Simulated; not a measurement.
**Ti₁₆AsO₃₁ (charge −1): field-gradient calculation (part 1 of 3)**

System: Ti₁₆AsO₃₁ (defect cell, 48 atoms in the cell, total charge −1).
Method: DFT, PBE, plane-wave PAW, default files, scalar-relativistic, no spin polarisation.

The structure derives from an entry of the Crystallography Open Database. It belongs to a series of runs on one base structure; here: As on a O site, charge -1, host positions. Figures and captions count atoms from 1; the log counts them from 0 in places.

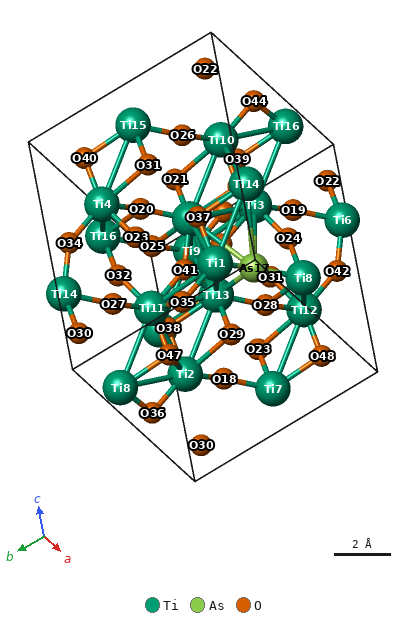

The structure as given in the input (ball-and-stick view of the cell of the calculation, seen at an oblique angle; atoms are numbered from 1 in the order of the input).

Input file:
```yaml
crystal:
  lattice:
    - [-5.2971993865, 4.849, 4.6827502206]
    - [3.8808006135, -4.849, 4.6827502206]
    - [5.2971993865, 4.849, -4.6827502206]
  atoms:
    - { symbol: Ti, position: [0.1315, 0.2635, 0.177] }
    - { symbol: Ti, position: [0.6315, 0.7635, 0.177] }
    - { symbol: Ti, position: [0.6315, 0.2635, 0.677] }
    - { symbol: Ti, position: [0.1315, 0.7635, 0.677] }
    - { symbol: Ti, position: [0.4135, 0.4865, 0.618] }
    - { symbol: Ti, position: [0.9135, 0.9865, 0.618] }
    - { symbol: Ti, position: [0.9135, 0.4865, 0.118] }
    - { symbol: Ti, position: [0.4135, 0.9865, 0.118] }
    - { symbol: Ti, position: [0.8685, 0.7365, 0.823] }
    - { symbol: Ti, position: [0.3685, 0.2365, 0.823] }
    - { symbol: Ti, position: [0.3685, 0.7365, 0.323] }
    - { symbol: Ti, position: [0.8685, 0.2365, 0.323] }
    - { symbol: Ti, position: [0.5865, 0.5135, 0.382] }
    - { symbol: Ti, position: [0.0865, 0.0135, 0.382] }
    - { symbol: Ti, position: [0.0865, 0.5135, 0.882] }
    - { symbol: Ti, position: [0.5865, 0.0135, 0.882] }
    - { symbol: As, position: [0.3145, 0.169, 0.2015] }
    - { symbol: O, position: [0.8145, 0.669, 0.2015] }
    - { symbol: O, position: [0.8145, 0.169, 0.7015] }
    - { symbol: O, position: [0.3145, 0.669, 0.7015] }
    - { symbol: O, position: [0.5325, 0.581, 0.8955] }
    - { symbol: O, position: [0.0325, 0.081, 0.8955] }
    - { symbol: O, position: [0.0325, 0.581, 0.3955] }
    - { symbol: O, position: [0.5325, 0.081, 0.3955] }
    - { symbol: O, position: [0.6855, 0.831, 0.7985] }
    - { symbol: O, position: [0.1855, 0.331, 0.7985] }
    - { symbol: O, position: [0.1855, 0.831, 0.2985] }
    - { symbol: O, position: [0.6855, 0.331, 0.2985] }
    - { symbol: O, position: [0.4675, 0.419, 0.1045] }
    - { symbol: O, position: [0.9675, 0.919, 0.1045] }
    - { symbol: O, position: [0.9675, 0.419, 0.6045] }
    - { symbol: O, position: [0.4675, 0.919, 0.6045] }
    - { symbol: O, position: [0.595, 0.444, 0.576] }
    - { symbol: O, position: [0.095, 0.944, 0.576] }
    - { symbol: O, position: [0.095, 0.444, 0.076] }
    - { symbol: O, position: [0.595, 0.944, 0.076] }
    - { symbol: O, position: [0.132, 0.306, 0.401] }
    - { symbol: O, position: [0.632, 0.806, 0.401] }
    - { symbol: O, position: [0.632, 0.306, 0.901] }
    - { symbol: O, position: [0.132, 0.806, 0.901] }
    - { symbol: O, position: [0.405, 0.556, 0.424] }
    - { symbol: O, position: [0.905, 0.056, 0.424] }
    - { symbol: O, position: [0.905, 0.556, 0.924] }
    - { symbol: O, position: [0.405, 0.056, 0.924] }
    - { symbol: O, position: [0.868, 0.694, 0.599] }
    - { symbol: O, position: [0.368, 0.194, 0.599] }
    - { symbol: O, position: [0.368, 0.694, 0.099] }
    - { symbol: O, position: [0.868, 0.194, 0.099] }
total_charge: -1
kpoints:
  mp_grid: { grid: [3, 3, 3] }
scf:
  occupations: { method: fermi_dirac, width: 0.01 }
hamiltonian:
  xc: pbe
  pseudopotentials: { kind: paw }
output:
  forces: true
  stress: true
  populations: true
  efg:
    quadrupole_moments_barn: { Ti: 0.247, As: 0.311, O: -0.02558 }
    contact_densities: true
  write_density: true
  write_potential: true
  elf: true
  volumetric_format: npy
```

Machine: 4 threads of Arm Neoverse V1, 24 GiB of memory available, shared host.

Launched with:
```bash
dft run input.yaml --threads 4 --pin off --max-ram 8192MiB --backend cpu --events-out ev --progress --plain --runs-dir out
```

What the program printed:
```
Engine: dft, aarch64-unknown-linux-gnu
Pseudopotentials: kind: paw
Pseudopotential: Ti, paw, valence charge 12, recommended cutoff 420 eV (normal), Ti.paw
Pseudopotential: As, paw, valence charge 15, recommended cutoff 420 eV (normal), As.paw
Pseudopotential: O, paw, valence charge 6, recommended cutoff 420 eV (normal), O.paw
Functional definition: PBE
  parameter kappa = 0.804
  parameter beta = 0.06672455060314922
  exchange = pbe_x(kappa = kappa, mu = beta*pi^2/3)
  correlation = pbe_c(beta = beta)
Crystal: 48 atoms, lattice volume = 416.803 Å³
Basis set: ecut = 420 eV, 8137 PW (Γ), exchange–correlation on 120×108×120 points (8 copies of the dense FFT grid, shifted against one another)
Bands: 245, of which v1, the nominal top of the filled ones, is band 197 counted from 1 (196 counted from 0)
Symmetry: 1 space group operations
Space group: P1 (ITA 1), of the structure as read, at distance tolerance 7.5e-5 Å
k-points: 14 of 27 (time reversal used)
Non-local potential: Ti, projectors of the file, l = 0: 3, l = 1: 2, l = 2: 3, l = 3: 1
Non-local potential: As, projectors of the file, l = 0: 2, l = 1: 2, l = 2: 3, l = 3: 1
Non-local potential: O, projectors of the file, l = 0: 2, l = 1: 2, l = 2: 1
PAW form: soft (Blöchl's): semilocal exchange-correlation on the pseudo side does not see the compensation charge
PAW one-centre angular grid: Ti, 590 points (default); XC on 64 Gauss nodes
PAW one-centre angular grid: As, 590 points (default); XC on 64 Gauss nodes
PAW one-centre angular grid: O, 110 points (default); XC on 64 Gauss nodes
Initial density: superposition of atomic densities (neutral atoms scaled as one to the charged cell's electrons: chi_scale 0, normalization atom), corrected by the library's trained network
Initial wavefunctions: pseudopotential atomic-orbital guess
Functional: x = pbe(κ = 0.804, μ = 0.2195149727645171), c = pbe(β = 0.06672455060314922)
SCF iter   1: F=—  HF=-62462.037478 eV  |F-HF|=—  |Δ(HF+E_count)|=         —  Δρ=1.46e-2  dr2=1.69e0  ethr=1.77e-3  ⟨swp⟩=6.0  Hψ=12470  notcnv=0  defer=424
preconditioner: auto → Resta (q_TF=auto, 2.703 Å⁻¹)  ε∞=8.8  [insulator: Δε(μ)=0.691 eV  Ē_g=10.433 eV  σ=0.010 eV  W_gap=1.00  n_scr=136 (ndim 8)  ℏωp=29.1 eV  f_vac=0.000  D(μ)=0.00/eV (n_scr^D=0)  ε∞_Penn≈8.8]
SCF iter   2: F=—  HF=-62461.832989 eV  |F-HF|=—  |Δ(HF+E_count)|=   2.04e-1  Δρ=7.62e-3  dr2=5.45e-1  ethr=4.29e-4  ⟨swp⟩=2.0  Hψ=4062  notcnv=0  defer=558
SCF iter   3: F=—  HF=-62461.753016 eV  |F-HF|=—  |Δ(HF+E_count)|=   8.00e-2  Δρ=1.35e-3  dr2=9.92e-3  ethr=1.38e-4  ⟨swp⟩=3.8  Hψ=5580  notcnv=0  defer=558
SCF iter   4: F=—  HF=-62461.750313 eV  |F-HF|=—  |Δ(HF+E_count)|=   2.70e-3  Δρ=6.31e-4  dr2=1.73e-3  ethr=2.52e-6  ⟨swp⟩=2.0  Hψ=6590  notcnv=0  defer=564
SCF iter   5: F=—  HF=-62461.749839 eV  |F-HF|=—  |Δ(HF+E_count)|=   4.73e-4  Δρ=2.14e-4  dr2=3.14e-4  ethr=4.38e-7  ⟨swp⟩=2.0  Hψ=5400  notcnv=0  defer=564
SCF iter   6: F=—  HF=-62461.749828 eV  |F-HF|=—  |Δ(HF+E_count)|=   1.12e-5  Δρ=6.44e-5  dr2=2.49e-5  ethr=7.97e-8  ⟨swp⟩=2.0  Hψ=5400  notcnv=0  defer=564
SCF iter   7: F=—  HF=-62461.750263 eV  |F-HF|=—  |Δ(HF+E_count)|=   4.35e-4  Δρ=1.93e-5  dr2=2.08e-6  ethr=6.33e-9  ⟨swp⟩=2.0  Hψ=5400  notcnv=0  defer=564
SCF iter   8: F=—  HF=-62461.750264 eV  |F-HF|=—  |Δ(HF+E_count)|=   3.87e-7  Δρ=6.38e-6  dr2=1.61e-7  ethr=5.27e-10  ⟨swp⟩=2.0  Hψ=4404  notcnv=0  defer=564
SCF iter   9: F=-62461.750264 eV  HF=-62461.750264 eV  |F-HF|=7.13e-9  |Δ(HF+E_count)|=   2.41e-8  Δρ=2.20e-6  dr2=1.97e-8  ethr=2.54e-11  ⟨swp⟩=14.4  Hψ=24298  notcnv=0
SCF 1 converged in 9 iterations: F = -62461.750264 eV  dr2 = 1.97e-8
  greatest PAW one-centre occupation: 1.000 electrons in one spin orbital (limit 2), on the As atom at site 16 (counted from 0), in its partial waves of l = 2
```

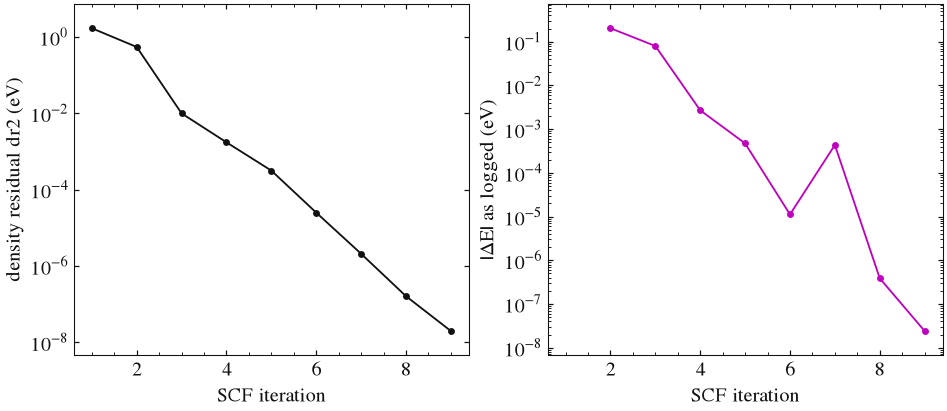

Convergence of the self-consistent field: density residual dr2 and size of the energy change against the SCF iteration. The residual falls at every step.

```
SCF converged after 9 iterations
Free energy (F): -62461.750264 eV
Harris-Foulkes:  -62461.750264 eV  (|F-HF|=7.13e-9)
Internal energy: -62461.750264 eV  (E = F + TS)
E sigma→0 (E₀):  -62461.750264 eV
Fermi energy:    14.654003 eV
--- Per-component energies (eV) ---
  E_band       = -1947.253301
  E_kinetic    = 10104.006049
  E_local      = -22035.353891  (includes V_loc(G=0)·N_el)
  E_nonlocal   = 895.233883
  E_hartree    = 8862.519994
  E_xc         = -4001.476182
  E_vxc        = -5052.006548  (∫ρ·V_xc dr)
  E_paw        = -23486.873364  (= ΣΔE_a)
  E_vpaw       = -3584.253450  (= ΣTr[D̂ρ^β])
  E_aug_tail   = 0.079108  (compensation charges beyond the density's cutoff)
  E_ewald      = -32799.885862
  E_smearing   = -0.000000  (= −TS)
  E_closure    = 0.000000  (closes the sum)
  E_deformation_potential = -23.208748  (in the stress; not in F)
  Σ components = -62461.750264   (vs F -62461.750264, Δ=0.00e0)
--- Forces (eV/Å), atoms counted from 1 ---
  atom   1  Ti     4.31082838    -7.91408693    -0.57251672
  atom   2  Ti    -5.58873741     0.39979242     0.92674520
  atom   3  Ti    -5.67066884     0.75569327     0.75971549
  atom   4  Ti    -5.99584742     0.50497454     0.67645579
  atom   5  Ti     5.47359152     0.02858441    -1.01478899
  atom   6  Ti     5.58058424     0.76600408    -0.77818682
  atom   7  Ti     5.54632855     1.00742255    -0.79884560
  atom   8  Ti    -6.35938058     7.12561093    -1.45425940
  atom   9  Ti     5.57844176    -1.06008844    -1.01703250
  atom  10  Ti     5.64882601    -0.78720813    -0.55570695
  atom  11  Ti     5.50188948    -0.43168348    -0.93765279
  atom  12  Ti     5.30246831    -0.78758510    -0.56851204
  atom  13  Ti    -3.88275595    -0.18374237     4.26856984
  atom  14  Ti    -5.54235827    -0.59171595     1.10342632
  atom  15  Ti    -5.78636714    -0.37102517     0.69122158
  atom  16  Ti    -5.66340181    -0.23539874     0.65533795
  atom  17  As     2.08854839     2.87488964    -0.34622237
  atom  18  O      1.75736177    -0.00451937     1.14473194
  atom  19  O      1.74624238     0.02068351     1.12589454
  atom  20  O      1.83532845    -0.04004428     1.12343255
  atom  21  O     -1.82317012     0.08142248    -1.20899906
  atom  22  O     -2.27432292    -0.14158183    -1.05023259
  atom  23  O     -1.68027813    -0.05334105    -1.07119707
  atom  24  O     -1.07027912     0.39782380    -1.26691885
  atom  25  O     -1.85220716     0.04603778    -1.06906454
  atom  26  O     -1.74343918    -0.00613650    -1.15103766
  atom  27  O     -1.73047054    -0.03228771    -1.15999239
  atom  28  O     -2.02829062     0.25780662    -0.76104176
  atom  29  O      1.22533935    -0.39986946     1.20224045
  atom  30  O      1.37290353    -0.34986049     0.73894958
  atom  31  O      1.95672315     0.09604665     1.09506237
  atom  32  O      1.76148511    -0.03943018     1.14248821
  atom  33  O     -0.35226526     3.89509022     1.09828807
  atom  34  O     -0.46488460     3.22433955     1.27879875
  atom  35  O     -0.27013460     2.69391927     1.63886231
  atom  36  O     -1.14774867     4.13722860     1.95655208
  atom  37  O      1.48854137     2.93431162    -1.96167626
  atom  38  O      0.40817516     2.99838989    -1.02101718
  atom  39  O      0.40710703     3.37349351    -1.23417138
  atom  40  O      0.27477829     3.04579325    -1.43179082
  atom  41  O      1.54406034    -3.71216112    -0.54410007
  atom  42  O      0.42295420    -3.29883228    -1.28388729
  atom  43  O      0.34193008    -3.35137623    -1.15211741
  atom  44  O      0.35310197    -3.74785355    -1.09403021
  atom  45  O     -0.21594086    -2.79392819     1.26534240
  atom  46  O     -0.35276420    -3.10763490     1.18743389
  atom  47  O     -0.42287852    -3.13629536     0.92340513
  atom  48  O     -0.00897108    -4.08769537     0.50204900
  max |Σ_I F_I| component: 2.42e-5 eV/Å
--- Stress (GPa, compression-positive) ---
       43.045018      -9.277585      -9.431703
       -9.277586      44.575435       2.196305
       -9.431700       2.196305      42.939633
  P = ⅓ Tr σ = 43.5200 GPa (435.200 kbar)
--- PAW observables at the nuclei: V_zz in 10²¹ V/m², potentials from the cell's mean, atoms counted from 1 ---
  atom   1  Ti V_zz =   +10.230035   η = 0.1612   by run symmetry: allowed   C_q = +61.0982 MHz
            electrostatic potential = -2533.029706 V   contact ρ = 56788.759033 e/Å³
  atom   2  Ti V_zz =    +8.372159   η = 0.6691   by run symmetry: allowed   C_q = +50.0022 MHz
            electrostatic potential = -2531.317512 V   contact ρ = 56790.659711 e/Å³
  atom   3  Ti V_zz =    +8.454526   η = 0.6993   by run symmetry: allowed   C_q = +50.4941 MHz
            electrostatic potential = -2531.373767 V   contact ρ = 56790.265575 e/Å³
  atom   4  Ti V_zz =    +8.102477   η = 0.6410   by run symmetry: allowed   C_q = +48.3915 MHz
            electrostatic potential = -2531.318531 V   contact ρ = 56790.420105 e/Å³
  atom   5  Ti V_zz =    +8.171331   η = 0.6332   by run symmetry: allowed   C_q = +48.8027 MHz
            electrostatic potential = -2531.382509 V   contact ρ = 56790.436402 e/Å³
  atom   6  Ti V_zz =    +8.526141   η = 0.6785   by run symmetry: allowed   C_q = +50.9218 MHz
            electrostatic potential = -2531.329984 V   contact ρ = 56790.481006 e/Å³
  atom   7  Ti V_zz =    +8.242474   η = 0.7263   by run symmetry: allowed   C_q = +49.2276 MHz
            electrostatic potential = -2531.280494 V   contact ρ = 56790.729008 e/Å³
  atom   8  Ti V_zz =   -11.739746   η = 0.7798   by run symmetry: allowed   C_q = -70.1149 MHz
            electrostatic potential = -2532.778415 V   contact ρ = 56789.063468 e/Å³
  atom   9  Ti V_zz =    +8.334052   η = 0.6752   by run symmetry: allowed   C_q = +49.7746 MHz
            electrostatic potential = -2531.271161 V   contact ρ = 56790.520045 e/Å³
  atom  10  Ti V_zz =    +8.228860   η = 0.7075   by run symmetry: allowed   C_q = +49.1463 MHz
            electrostatic potential = -2531.322692 V   contact ρ = 56790.478487 e/Å³
  atom  11  Ti V_zz =    +8.445808   η = 0.6844   by run symmetry: allowed   C_q = +50.4420 MHz
            electrostatic potential = -2531.353172 V   contact ρ = 56790.515442 e/Å³
  atom  12  Ti V_zz =    +8.093845   η = 0.6237   by run symmetry: allowed   C_q = +48.3400 MHz
            electrostatic potential = -2531.439412 V   contact ρ = 56790.747949 e/Å³
  atom  13  Ti V_zz =    -5.544598   η = 0.7352   by run symmetry: allowed   C_q = -33.1147 MHz
            electrostatic potential = -2532.120830 V   contact ρ = 56790.085010 e/Å³
  atom  14  Ti V_zz =    +7.976800   η = 0.7215   by run symmetry: allowed   C_q = +47.6409 MHz
            electrostatic potential = -2531.371257 V   contact ρ = 56790.442681 e/Å³
  atom  15  Ti V_zz =    +8.415160   η = 0.5947   by run symmetry: allowed   C_q = +50.2590 MHz
            electrostatic potential = -2531.279956 V   contact ρ = 56790.630304 e/Å³
  atom  16  Ti V_zz =    +8.139594   η = 0.6012   by run symmetry: allowed   C_q = +48.6132 MHz
            electrostatic potential = -2531.345103 V   contact ρ = 56790.605780 e/Å³
  atom  17  As V_zz =   -31.532568   η = 0.8099   by run symmetry: allowed   C_q = -237.1232 MHz
            electrostatic potential = -4520.847299 V   contact ρ = 235523.261727 e/Å³
  atom  18  O  V_zz =    +3.863394   η = 0.9125   by run symmetry: allowed   C_q = -2.3896 MHz
            electrostatic potential = -629.173188 V   contact ρ = 2158.342976 e/Å³
  atom  19  O  V_zz =    +3.875229   η = 0.9577   by run symmetry: allowed   C_q = -2.3969 MHz
            electrostatic potential = -629.172600 V   contact ρ = 2158.359155 e/Å³
  atom  20  O  V_zz =    +3.866568   η = 0.9120   by run symmetry: allowed   C_q = -2.3916 MHz
            electrostatic potential = -629.197000 V   contact ρ = 2158.392310 e/Å³
  atom  21  O  V_zz =    +3.780001   η = 0.9793   by run symmetry: allowed   C_q = -2.3380 MHz
            electrostatic potential = -629.182893 V   contact ρ = 2158.386803 e/Å³
  atom  22  O  V_zz =    +2.734210   η = 0.5907   by run symmetry: allowed   C_q = -1.6912 MHz
            electrostatic potential = -628.973008 V   contact ρ = 2158.494519 e/Å³
  atom  23  O  V_zz =    +4.001323   η = 0.8925   by run symmetry: allowed   C_q = -2.4749 MHz
            electrostatic potential = -629.201672 V   contact ρ = 2158.371065 e/Å³
  atom  24  O  V_zz =    +2.741546   η = 0.3465   by run symmetry: allowed   C_q = -1.6957 MHz
            electrostatic potential = -628.995211 V   contact ρ = 2158.446116 e/Å³
  atom  25  O  V_zz =    +3.972846   η = 0.9179   by run symmetry: allowed   C_q = -2.4573 MHz
```

Cost: the run behind this (48 atoms in its input) took 2 min of wall time on 4 threads of Arm Neoverse V1. The machine was shared, and the program was a development build.
